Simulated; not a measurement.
## Single-point calculation, with input and output: Ta35TiN18 (part 1 of 2)

The run: single-point calculation of Ta35TiN18 (defect cell, 54 atoms in the cell). Method and program: DFT PBE, scalar-relativistic, plane waves, PAW, spin-polarised.

The structure derives from a Materials Project entry.

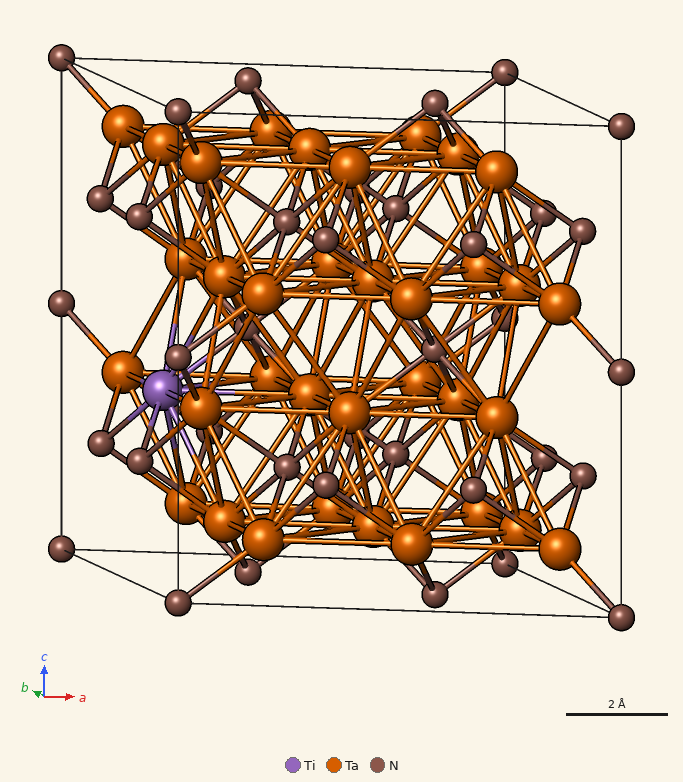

**Figure 1.** The structure as given in the input (ball-and-stick view of the cell of the calculation, seen slightly off an axis). An atom can appear more than once, as a periodic image. Near neighbours in the periodic cell (some may lie outside the picture): Ti has 3 N at 2.12 to 2.14 Å and 12 Ta at 2.99 to 3.07 Å; Ta has 3 N at 2.13 to 2.19 Å and 12 Ta at 3.00 to 3.09 Å; Ta has 3 N at 2.13 to 2.18 Å, 11 Ta at 2.99 to 3.09 Å and 1 Ti at 2.99 to 3.07 Å; N has 5 Ta at 2.13 to 2.19 Å and 1 Ti at 2.12 to 2.14 Å; N has 6 Ta at 2.13 to 2.18 Å.

**Input file**
```yaml
crystal:
  lattice:
    - [7.944858, 4.586966, 0.0]
    - [-7.944858, 4.586966, 0.0]
    - [0.0, 0.0, 9.878365]
  atoms:
    - { symbol: Ti, position: [0.1122227535, 0.5570883588, 0.3752061893] }
    - { symbol: Ta, position: [0.1135918575, 0.5575401687, 0.8756813883] }
    - { symbol: Ta, position: [0.4463488854, 0.2240122882, 0.3761336295] }
    - { symbol: Ta, position: [0.4470924159, 0.2242848843, 0.875719211] }
    - { symbol: Ta, position: [0.7794198484, 0.890649886, 0.3756840535] }
    - { symbol: Ta, position: [0.779731525, 0.8906399325, 0.8759657264] }
    - { symbol: Ta, position: [0.1104347619, 0.2217161293, 0.3754042446] }
    - { symbol: Ta, position: [0.1100948353, 0.2210647693, 0.8758835594] }
    - { symbol: Ta, position: [0.4428172517, 0.8870630503, 0.3760759979] }
    - { symbol: Ta, position: [0.443137394, 0.8875720261, 0.8756374475] }
    - { symbol: Ta, position: [0.7781496283, 0.5553380492, 0.3763727546] }
    - { symbol: Ta, position: [0.7772146027, 0.5546570127, 0.8762880956] }
    - { symbol: Ta, position: [0.1102100865, 0.8906112826, 0.3752215652] }
    - { symbol: Ta, position: [0.1101669006, 0.8904600152, 0.8759127047] }
    - { symbol: Ta, position: [0.4428297122, 0.5575553528, 0.3759794836] }
    - { symbol: Ta, position: [0.4430867269, 0.556929559, 0.8756980114] }
    - { symbol: Ta, position: [0.7781722557, 0.2247516035, 0.3761442125] }
    - { symbol: Ta, position: [0.7772537635, 0.224199004, 0.8763251249] }
    - { symbol: Ta, position: [0.2216326014, 0.1115846117, 0.1232999308] }
    - { symbol: Ta, position: [0.2204016289, 0.1109201456, 0.6235735587] }
    - { symbol: Ta, position: [0.5538010917, 0.7777197206, 0.1231023595] }
    - { symbol: Ta, position: [0.5528735614, 0.7770813348, 0.6235292553] }
    - { symbol: Ta, position: [0.8885789584, 0.4452496814, 0.1256688159] }
    - { symbol: Ta, position: [0.886149492, 0.443727404, 0.6242514948] }
    - { symbol: Ta, position: [0.2223583051, 0.4469151809, 0.1238803133] }
    - { symbol: Ta, position: [0.2219774305, 0.4472329325, 0.6216772634] }
    - { symbol: Ta, position: [0.5574546667, 0.1142388395, 0.1238420524] }
    - { symbol: Ta, position: [0.5561172835, 0.1130604011, 0.6234173083] }
    - { symbol: Ta, position: [0.8904797567, 0.7809791494, 0.1241872272] }
    - { symbol: Ta, position: [0.8898891173, 0.7798053181, 0.6228736091] }
    - { symbol: Ta, position: [0.2225554496, 0.7772801682, 0.1238476144] }
    - { symbol: Ta, position: [0.2218824105, 0.7761326388, 0.6217907782] }
    - { symbol: Ta, position: [0.5572762324, 0.4449201042, 0.1237605194] }
    - { symbol: Ta, position: [0.5561223696, 0.4442208874, 0.6236175026] }
    - { symbol: Ta, position: [0.8904743027, 0.1112613332, 0.1240819047] }
    - { symbol: Ta, position: [0.890057428, 0.1114953814, 0.6230788447] }
    - { symbol: "N", position: [0.0019418885, 0.3363883702, 0.251664473] }
    - { symbol: "N", position: [0.000198286, 0.3340115197, 0.7497982421] }
    - { symbol: "N", position: [0.3339156894, 0.0010624334, 0.2497143639] }
    - { symbol: "N", position: [0.3329908634, 7.22764e-05, 0.7493110006] }
    - { symbol: "N", position: [0.6665206286, 0.6675222583, 0.2498249103] }
    - { symbol: "N", position: [0.6667615709, 0.667403943, 0.7496232656] }
    - { symbol: "N", position: [0.0017953072, 0.6672560624, 0.2516426487] }
    - { symbol: "N", position: [2.2742e-05, 0.6677128776, 0.7497616599] }
    - { symbol: "N", position: [0.3338124859, 0.3344282236, 0.2496848156] }
    - { symbol: "N", position: [0.3328211212, 0.334330097, 0.7492681525] }
    - { symbol: "N", position: [0.6665187689, 0.0006260162, 0.249806496] }
    - { symbol: "N", position: [0.666807488, 0.0009212071, 0.7496649188] }
    - { symbol: "N", position: [0.0003656971, 0.0009410854, 2.854e-06] }
    - { symbol: "N", position: [0.0002068974, 0.0009537393, 0.4997213411] }
    - { symbol: "N", position: [0.3332881641, 0.667439252, -0.000335819] }
    - { symbol: "N", position: [0.3308593789, 0.6662392176, 0.4978373016] }
    - { symbol: "N", position: [0.6675102102, 0.3346341575, 0.0003859174] }
    - { symbol: "N", position: [0.6663671363, 0.3339571277, 0.4999085144] }
magnetization:
  spin_polarized: true
basis:
  ecutwfc: 420
  fft_grid_basis: typed
kpoints:
  mp_grid: { grid: [3, 3, 1] }
hamiltonian:
  xc: pbe
  pseudopotentials: { kind: paw }
scf:
  occupations: { method: gaussian, width: 0.05 }
  n_extra_bands: 20
output:
  forces: true
  stress: false
  eigenvalues: true
  bader: false
  write_density: false
  volumetric_format: npy
  populations: true
  band_densities:
    - { e_range: [-0.25, 0.25] }
    - { e_range: [-1.2, 0.0] }
    - { e_range: [0.0, 1.2] }
  dos:
    e_range: [-30, 8]
    de: 0.02
    method: { smearing: { sigma: 0.03, scheme: gaussian } }
    projected: { site_lists: { "N": ["N"], Ta: [Ta], Ti: [Ti] } }
checkpoint:
  read: start.run
  write: ck
  compress: false
  write_wavefunctions: false
  write_every: 100000
```

Hardware: 8 threads of AMD EPYC (Zen 5), 32 GiB of memory available, shared host.

Command:
```bash
dft run input.yaml --threads 8 --pin off --max-ram 16384MiB --backend cpu --events-out ev --progress --plain --runs-dir out
```

**What the program printed**
```
Warning: checkpoint.read: spin seed differs: saved ea676466488f…, current fabeab18c3a5…; the loaded state replaces the seed-built initial guess (but the starting_ns of a DFT+U solve that opens without the state's occupation matrices), so the run may converge into the producing seed's basin, or, where the symmetry group that follows from this deck's starting moments and starting_ns does not hold the saved magnetisation, lose that magnetisation at its first build. Where atoms have moved since the state was saved, this difference can also decide whether moments are moved with them. A self-consistent run of this deck without the state starts from its starting moments and, under a DFT+U term, its starting_ns
scf.n_extra_bands = 20 over 279 filled bands (N_el = 557.0): the run solves 299 bands
Engine: dft, x86_64-unknown-linux-gnu
Pseudopotentials: kind: paw
Pseudopotential: Ti, paw, valence charge 12, recommended cutoff 420 eV (normal), Ti.paw
Pseudopotential: Ta, paw, valence charge 13, recommended cutoff 420 eV (normal), Ta.paw
Pseudopotential: N, paw, valence charge 5, recommended cutoff 420 eV (normal), N.paw
Functional definition: PBE
  parameter kappa = 0.804
  parameter beta = 0.06672455060314922
  exchange = pbe_x(kappa = kappa, mu = beta*pi^2/3)
  correlation = pbe_c(beta = beta)
Crystal: 54 atoms, lattice volume = 719.990 Å³
Basis set: ecut = 420 eV, 14121 PW (Γ), exchange–correlation on 128×128×144 points (8 copies of the dense FFT grid, shifted against one another)
Bands: 299, of which v1, the nominal top of the filled ones, is band 279 counted from 1 (278 counted from 0)
Symmetry: 1 space group operations
Space group: P1 (ITA 1), of the structure as read, at distance tolerance 9.0e-5 Å
k-points: 5 of 9 (time reversal used)
Non-local potential: Ti, projectors of the file, l = 0: 3, l = 1: 2, l = 2: 3, l = 3: 1
Non-local potential: Ta, projectors of the file, l = 0: 3, l = 1: 2, l = 2: 2, l = 3: 1
Non-local potential: N, projectors of the file, l = 0: 2, l = 1: 2, l = 2: 1
PAW form: soft (Blöchl's): semilocal exchange-correlation on the pseudo side does not see the compensation charge
PAW one-centre angular grid: Ti, 590 points (default); XC on 64 Gauss nodes
PAW one-centre angular grid: Ta, 590 points (default); XC on 64 Gauss nodes
PAW one-centre angular grid: N, 110 points (default); XC on 64 Gauss nodes
Initial density: read from a saved state, or passed on in memory by an earlier SCF of this step, an earlier step, the calling program or the single point that the run made first
Stability of the state it starts from, as read at its close in the collinear treatment: not read negative (Ritz values of 1 − χ₀K, real part plus size of imaginary part, from 1.1 to 1.3, by its mixing steps under no symmetry); its run was given moments
Initial wavefunctions: pseudopotential atomic-orbital guess
Functional: x = pbe(κ = 0.804, μ = 0.2195149727645171), c = pbe(β = 0.06672455060314922)
iter 1 solved again at ethr=8.01e-8 eV; its pass at ethr=3.10e-3 eV (dr2=4.46e-4 eV) is discarded
SCF iter   1: F=—  HF=-357090.532608 eV  |F-HF|=—  |Δ(HF+E_count)|=         —  Δρ=3.28e-7 (↑3.26e-7 ↓3.28e-7)  dr2=4.75e-9  dr2_m=3.65e-13  M=0.000 μB ∫|m|=0.000 μB  β_m=0.30  ethr=8.01e-8  ⟨swp⟩=4.0  Hψ=20284  notcnv=0
eigensolver tolerance schedule: the retry pair's looser diagonalisation over-reported the residual by 93959.44 of it (diagonalisation noise at an unbounded share of the residual, at the tolerance the schedule requests for it); recorded, not acted on — ethr = c·dr2/N_el stays at c = 1.0e-1
preconditioner: auto → Kerker (q_TF=auto, 2.614 Å⁻¹)  [metal: Δε(μ)=0.052 eV  Ē_g=6.718 eV  σ=0.050 eV  W_gap=0.44  n_scr=212 (ndim 8)  ℏωp=22.7 eV  f_vac=0.000  D(μ)=22.35/eV (n_scr^D=156)]
spin=Collinear: Kerker preconditioning applied to the charge; magnetization (m = ρ↑ − ρ↓) channel mixes plain (no charge-response kernel on spin).
SCF iter   2: F=—  HF=-357090.533939 eV  |F-HF|=—  |Δ(HF+E_count)|=   1.33e-3  Δρ=2.25e-7 (↑2.25e-7 ↓2.25e-7)  dr2=1.74e-9  dr2_m=1.12e-13  M=0.000 μB ∫|m|=0.000 μB  β_m=0.30  ethr=1.00e-12  ⟨swp⟩=9.8  Hψ=11556  notcnv=0
SCF iter   3: F=-357090.533939 eV  HF=-357090.533939 eV  |F-HF|=4.66e-10  |Δ(HF+E_count)|=  5.82e-11  Δρ=1.35e-7 (↑1.35e-7 ↓1.35e-7)  dr2=6.99e-10  dr2_m=7.86e-14  M=0.000 μB ∫|m|=0.000 μB  ethr=1.00e-12  ⟨swp⟩=1.0  Hψ=6032  notcnv=0
SCF 1 converged in 3 iterations: F = -357090.533939 eV  dr2 = 6.99e-10
  greatest PAW one-centre occupation: 0.999 electrons in one spin orbital (limit 2), on the Ta atom at site 19 (counted from 0), in its partial waves of l = 0
NSCF: frozen V_eff on 5 k-points
SCF converged after 3 iterations
Stability not told: the check came to no verdict; the value that it reports is 4.8e-1 (residual 1.0e-6): no lower mode is shown, and none is ruled out
Magnetization: 0.0000 μB (278.5000 up, 278.5000 down)
Absolute magnetization: 0.0000 μB (∫|ρ↑−ρ↓|, with the PAW one-centre terms)
Spin contamination: 0.0000 ħ² per cell (⟨S²⟩ above its minimum at these occupations)
Per-site moments (μB) at R_I (Å): [(1.0437273569399695e-7, 0.8735633341696152), (-3.556081347579632e-8, 0.8795659565070117), (4.664482266523994e-8, 0.8799440025247478), (-2.192624218751072e-8, 0.883102832502292), (4.799618549755687e-8, 0.8826216817673956), (-2.8527901587526074e-8, 0.8822105573072836), (-9.682998300909938e-9, 0.8832090165268014), (2.1944829253420827e-8, 0.8810329201757622), (-1.1238303742667492e-8, 0.877462627062281), (1.918385402635254e-8, 0.8808403393363655), (-9.132530954978653e-9, 0.8830609682996932), (2.3028312661637585e-8, 0.8807119960561305), (-8.50643385088469e-9, 0.8825183004980941), (1.8455810711287774e-8, 0.8813904320446391), (-7.148038074339117e-9, 0.8772292464657437), (1.4234435409219088e-8, 0.8811705594738927), (-7.559821894410405e-9, 0.8826000552834962), (1.7321433074930664e-8, 0.8810438380824128), (2.7641761440911956e-8, 0.8821900600856161), (-2.1097061942434304e-8, 0.8805986657036545), (3.472257079922266e-8, 0.880488412397783), (-2.168833155564615e-8, 0.8897856744372831), (5.4902304375290966e-8, 0.8862925068276214), (-2.6892567185927807e-8, 0.880640536906237), (-8.96891813309031e-9, 0.8823366900040575), (3.1355964854450026e-8, 0.8773840413418714), (-1.1082357607975653e-8, 0.8802140615409049), (2.441232566378854e-8, 0.8816856053331307), (-1.5789530430185333e-8, 0.8807504354444811), (3.035824339828253e-8, 0.8815354065709754), (-3.7799360055209145e-9, 0.8823912990273646), (3.025759937628709e-8, 0.8772845350860953), (-8.339190897426414e-9, 0.8803592608676682), (2.1975397866725825e-8, 0.8811074228828832), (-9.37165732954534e-9, 0.8811743305052931), (2.8449754316972356e-8, 0.8807804142542013), (2.2885581729520042e-8, 0.8812326298436273), (-9.57673852760191e-10, 0.892948713617212), (-3.6844184510721463e-9, 0.8936067312123113), (-3.7797953919211245e-9, 0.892980535490995), (-4.2170631064359566e-9, 0.8922686653864361), (-2.642866123950164e-9, 0.8936619633642412), (2.2049468692005253e-8, 0.8810015591979409), (-4.2168312373444805e-9, 0.8928386318141504), (-4.715426166601733e-9, 0.8935158632552702), (-5.079573099802101e-9, 0.8930943121956461), (-3.3888049983517567e-9, 0.8922422288216291), (-1.501204374264211e-9, 0.8932776983844983), (4.3604765734494046e-10, 0.8807504354444811), (-4.0435523752864135e-9, 0.8805986657036545), (3.8481315167507314e-11, 0.8795659565070117), (3.0496836640162473e-8, 0.8735633341696152), (-3.291147879734614e-9, 0.8802140615409049), (-2.1333606298920615e-9, 0.8799440025247478)]
Free energy (F): -357090.533939 eV
Harris-Foulkes:  -357090.533939 eV  (|F-HF|=4.66e-10)
Internal energy: -357090.506008 eV  (E = F + TS)
E sigma→0 (E₀):  -357090.519973 eV
Entropy (-TS):   -0.027931 eV (-0.517 meV/atom)
Fermi energy:    19.606322 eV
--- Per-component energies (eV) ---
  E_band       = -3091.665201
  E_kinetic    = 15497.371958
  E_local      = -22164.666739  (includes V_loc(G=0)·N_el)
  E_nonlocal   = 1324.520117
  E_hartree    = 7707.151505
  E_xc         = -8855.592773
  E_vxc        = -8680.451683  (∫ρ·V_xc dr)
  E_paw        = -297228.078207  (= ΣΔE_a)
  E_vpaw       = -4482.750696  (= ΣTr[D̂ρ^β])
  E_aug_tail   = 0.007521  (compensation charges beyond the density's cutoff)
  E_ewald      = -53371.219390
  E_smearing   = -0.027931  (= −TS)
  E_closure    = 0.000000  (closes the sum)
  Σ components = -357090.533939   (vs F -357090.533939, Δ=0.00e0)
--- Forces (eV/Å), atoms counted from 1 ---
  atom   1  Ti    -0.01753942    -0.03768649    -0.03493683
  atom   2  Ta     0.00210348     0.00572506     0.00746352
  atom   3  Ta     0.00287301     0.00980395    -0.00383812
  atom   4  Ta    -0.00029160    -0.00147348     0.00072934
  atom   5  Ta     0.00695163     0.00713640    -0.00238378
  atom   6  Ta     0.00472057    -0.00104526     0.01465176
  atom   7  Ta    -0.00456578    -0.00862432    -0.00911300
  atom   8  Ta     0.00031582     0.00797961     0.00577071
  atom   9  Ta     0.01001608     0.00393804    -0.00766335
  atom  10  Ta     0.00128875     0.00251853    -0.01356473
  atom  11  Ta     0.01256363     0.00495990    -0.00589627
  atom  12  Ta     0.00689327     0.00089504    -0.00467749
  atom  13  Ta     0.02637260    -0.00105932    -0.00465181
  atom  14  Ta    -0.00038742     0.00244313     0.01272190
  atom  15  Ta     0.00630033     0.00651295    -0.00722859
  atom  16  Ta    -0.00512990     0.00541197    -0.01209366
  atom  17  Ta     0.01802731     0.00732704     0.00393703
  atom  18  Ta     0.00580019    -0.00050524     0.00450616
  atom  19  Ta    -0.00514827     0.01074853     0.00317830
  atom  20  Ta     0.00184914    -0.00150216     0.00806417
  atom  21  Ta    -0.00093073     0.01008841     0.00590404
  atom  22  Ta    -0.01053977     0.00003625     0.00540145
  atom  23  Ta     0.00193867    -0.01008697     0.00709557
  atom  24  Ta    -0.00590740     0.00511484    -0.00481984
  atom  25  Ta     0.00454978    -0.00086232     0.00217642
  atom  26  Ta    -0.01074201     0.00747803     0.00964555
  atom  27  Ta    -0.00818084    -0.00674614    -0.00509492
  atom  28  Ta    -0.01816058     0.00502564     0.00097717
  atom  29  Ta     0.00135476    -0.00096632     0.01610811
  atom  30  Ta    -0.00847589     0.00402688    -0.00335775
  atom  31  Ta    -0.01242172    -0.01302725     0.00224774
  atom  32  Ta     0.00788538     0.00450838     0.00559426
  atom  33  Ta     0.00588750    -0.00526631    -0.00214195
  atom  34  Ta    -0.00753576    -0.00388719    -0.00838972
  atom  35  Ta    -0.00311436     0.00235664     0.01876253
  atom  36  Ta    -0.01606908    -0.00852535    -0.00851180
  atom  37  N     -0.00255889    -0.00865698    -0.00611398
  atom  38  N      0.00878276    -0.01504199     0.00134334
  atom  39  N     -0.00932035    -0.00175525    -0.00004575
  atom  40  N     -0.00003396    -0.00890367    -0.00481742
  atom  41  N     -0.01277384     0.00246044     0.00240402
  atom  42  N     -0.00072909     0.00336040     0.00871301
  atom  43  N      0.00267422     0.00786862     0.00011203
  atom  44  N      0.00184564     0.00397590     0.00265578
  atom  45  N      0.00106683     0.00195368     0.00174266
  atom  46  N      0.00110851     0.00791721     0.00433592
  atom  47  N      0.00028341    -0.00513316    -0.00028228
  atom  48  N      0.00653405    -0.00497166     0.00387505
  atom  49  N     -0.00774823    -0.00639358    -0.00863427
  atom  50  N     -0.00067637    -0.00756126    -0.00648237
  atom  51  N      0.00286429    -0.00012632    -0.00100878
  atom  52  N      0.00828130     0.01868449     0.00483820
  atom  53  N      0.00615660    -0.00167924     0.00263105
  atom  54  N      0.00169163     0.00123122    -0.00183929
```

Run time: the run behind this (54 atoms in its input, 3 SCF iterations) took 3 min of wall time on 8 threads of AMD EPYC 9R45 (Zen 5). The machine was shared with other jobs. The program was a development build.
